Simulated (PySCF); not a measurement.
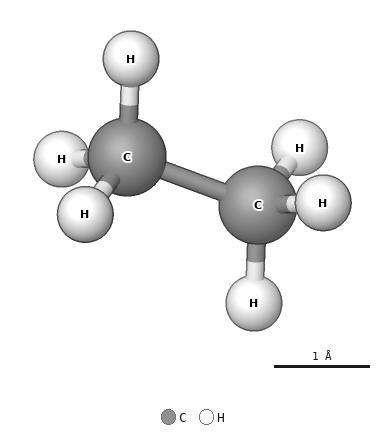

**Figure 1.** The structure as given in the input (ball-and-stick view, seen at a tilt). Bond lengths as drawn: C–C 1.52 Å and C–H 1.09 Å.

## Run report: C$_{2}$H$_{6}$, single-point calculation

The run: single-point calculation of C$_{2}$H$_{6}$, SMILES CC. Method and program: r2SCAN/def2-SVPD, RKS (PySCF 2.14.0).

The geometry comes from this level: PBE0-D4/def2-TZVP.

## Input (job.py)
```python
from pyscf import gto, dft

mol = gto.Mole()
mol.atom = '''
C     -0.326800     0.132200    -0.672500
C      0.326800    -0.132200     0.672500
H      0.070500    -0.529600    -1.445900
H     -1.407100    -0.025700    -0.629000
H     -0.158600     1.160200    -1.002400
H     -0.070400     0.529600     1.445900
H      1.407100     0.025600     0.628900
H      0.158500    -1.160100     1.002500
'''
mol.verbose = 4
mol.max_memory = 1860
mol.basis = 'def2-svpd'
mol.charge = 0
mol.build()

mf = dft.RKS(mol, xc='r2scan')
mf.grids.level = 5
mf.conv_tol = 1e-10
mf.kernel()
if not mf.converged:
    mf = mf.newton().run(mf.mo_coeff, mf.mo_occ)

etot = mf.e_tot
print('E = %.10f Eh' % etot)
```

Run on 1 thread of Arm Neoverse V1, 24 GiB of memory available, shared host.

Command:
```bash
OMP_NUM_THREADS=1 python job.py
```

## The program's output
```
PySCF version 2.14.0

[INPUT] num. atoms = 8
[INPUT] num. electrons = 18
[INPUT] charge = 0
[INPUT] spin (= nelec alpha-beta = 2S) = 0
[INPUT] symmetry False subgroup None
[INPUT] Mole.unit = angstrom
[INPUT] Symbol           X                Y                Z      unit          X                Y                Z       unit  Magmom
[INPUT]  1 C     -0.326800000000   0.132200000000  -0.672500000000 AA   -0.617562497508   0.249821793668  -1.270840818770 Bohr   0.0
[INPUT]  2 C      0.326800000000  -0.132200000000   0.672500000000 AA    0.617562497508  -0.249821793668   1.270840818770 Bohr   0.0
[INPUT]  3 H      0.070500000000  -0.529600000000  -1.445900000000 AA    0.133225691782  -1.000798955570  -2.732355003509 Bohr   0.0
[INPUT]  4 H     -1.407100000000  -0.025700000000  -0.629000000000 AA   -2.659033629875  -0.048565961401  -1.188637732351 Bohr   0.0
[INPUT]  5 H     -0.158600000000   1.160200000000  -1.002400000000 AA   -0.299710563356   2.192460249720  -1.894261467264 Bohr   0.0
[INPUT]  6 H     -0.070400000000   0.529600000000   1.445900000000 AA   -0.133036719169   1.000798955570   2.732355003509 Bohr   0.0
[INPUT]  7 H      1.407100000000   0.025600000000   0.628900000000 AA    2.659033629875   0.048376988789   1.188448759739 Bohr   0.0
[INPUT]  8 H      0.158500000000  -1.160100000000   1.002500000000 AA    0.299521590744  -2.192271277108   1.894450439876 Bohr   0.0

nuclear repulsion = 42.3285295330386
number of shells = 40
number of NR pGTOs = 120
number of NR cGTOs = 88
basis = def2-svpd
ecp = {}

******** <class 'pyscf.dft.rks.RKS'> ********
method = RKS
initial guess = minao
damping factor = 0
level_shift factor = 0
DIIS = <class 'pyscf.scf.diis.CDIIS'>
diis_start_cycle = 1
diis_space = 8
diis_damp = 0
SCF conv_tol = 1e-10
SCF conv_tol_grad = None
SCF max_cycles = 50
direct_scf = True
direct_scf_tol = 1e-13
XC library pyscf.dft.libxc version 7.0.0
    S. Lehtola, C. Steigemann, M. J.T. Oliveira, and M. A.L. Marques.,  SoftwareX 7, 1–5 (2018)
XC functionals = r2scan
    J. W. Furness, A. D. Kaplan, J. Ning, J. P. Perdew, and J. Sun.,  J. Phys. Chem. Lett. 11, 8208-8215 (2020)
    J. W. Furness, A. D. Kaplan, J. Ning, J. P. Perdew, and J. Sun.,  J. Phys. Chem. Lett. 11, 9248-9248 (2020)
    J. W. Furness, A. D. Kaplan, J. Ning, J. P. Perdew, and J. Sun.,  J. Phys. Chem. Lett. 11, 8208-8215 (2020)
    J. W. Furness, A. D. Kaplan, J. Ning, J. P. Perdew, and J. Sun.,  J. Phys. Chem. Lett. 11, 9248-9248 (2020)
radial grids:
    Treutler-Ahlrichs [JCP 102, 346 (1995); DOI:10.1063/1.469408] (M4) radial grids

becke partition: Becke, JCP 88, 2547 (1988); DOI:10.1063/1.454033
pruning grids: <function nwchem_prune>
grids dens level: 5
symmetrized grids: False
atomic radii adjust function: <function treutler_atomic_radii_adjust>
small_rho_cutoff = 0
Set gradient conv threshold to 1e-05
Initial guess from minao.
tot grids = 227200
init E= -79.5128803617607
  HOMO = -0.397158610855413  LUMO = 0.00774873273789956  gap/eV = 11.01809
cycle= 1 E= -79.6742873902743  delta_E= -0.161  |g|= 0.36  |ddm|=    3
  HOMO = -0.24950406789768  LUMO = 0.0654403901763252  gap/eV = 8.57008
cycle= 2 E= -79.6464582918927  delta_E= 0.0278  |g|= 0.488  |ddm|= 0.856
  HOMO = -0.307520003826516  LUMO = 0.0444539900417777  gap/eV = 9.57770
cycle= 3 E= -79.7119083443389  delta_E= -0.0655  |g|= 0.019  |ddm|= 0.45
  HOMO = -0.309451617318153  LUMO = 0.0437386870242165  gap/eV = 9.61080
cycle= 4 E= -79.7119978018431  delta_E= -8.95e-05  |g|= 0.00378  |ddm|= 0.0488
  HOMO = -0.309913577879395  LUMO = 0.0434960750989353  gap/eV = 9.61677
cycle= 5 E= -79.7120014880059  delta_E= -3.69e-06  |g|= 0.000391  |ddm|= 0.0105
  HOMO = -0.310036300180783  LUMO = 0.0434252254846745  gap/eV = 9.61818
cycle= 6 E= -79.7120015293773  delta_E= -4.14e-08  |g|= 1.15e-05  |ddm|= 0.000485
  HOMO = -0.310038009197104  LUMO = 0.0434230481739162  gap/eV = 9.61817
cycle= 7 E= -79.7120015294218  delta_E= -4.45e-11  |g|= 7.07e-06  |ddm|= 9.09e-05
  HOMO = -0.310038054071613  LUMO = 0.0434228154361191  gap/eV = 9.61816
```

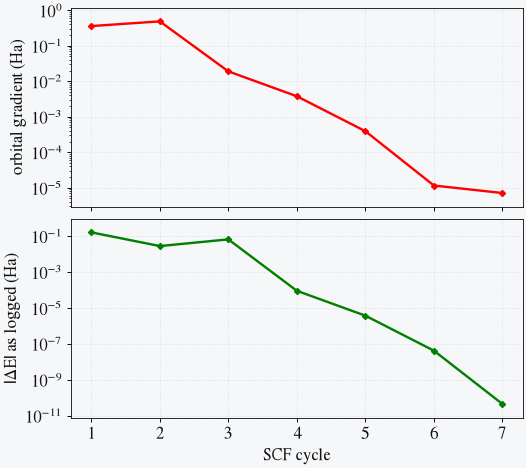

**Figure 2.** Convergence of the self-consistent field: orbital gradient and size of the energy change against the SCF cycle. The residual falls almost steadily, with no more than small rises.

```
Extra cycle  E= -79.7120015294136  delta_E= 8.16e-12  |g|= 9.27e-06  |ddm|= 2.26e-05
converged SCF energy = -79.7120015294136
E = -79.7120015294 Eh
```

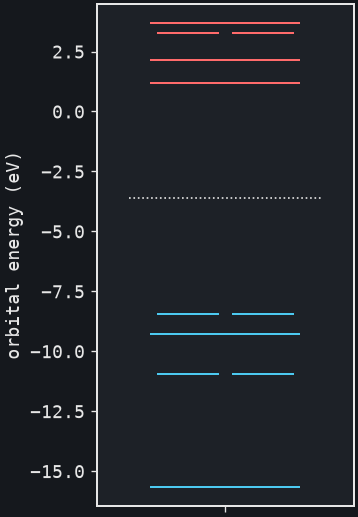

**Figure 3.** Orbital energies near the frontier; the dotted line parts filled from empty levels, and levels within 0.02 eV of each other stand side by side. Highest filled −8.44 eV, lowest empty 1.18 eV, 9.62 eV apart.

## Key numbers

```json
{"quantity": "outcome", "value": "converged"}
{"quantity": "total energy", "value": "−79.712002 hartree"}
{"quantity": "basis functions", "value": "88"}
{"quantity": "HOMO", "value": "−8.44 eV"}
{"quantity": "LUMO", "value": "1.18 eV"}
{"quantity": "dipole moment", "value": "0.00 D"}
{"quantity": "wall time", "value": "21 s"}
{"quantity": "peak memory", "value": "0.47 GiB"}
```
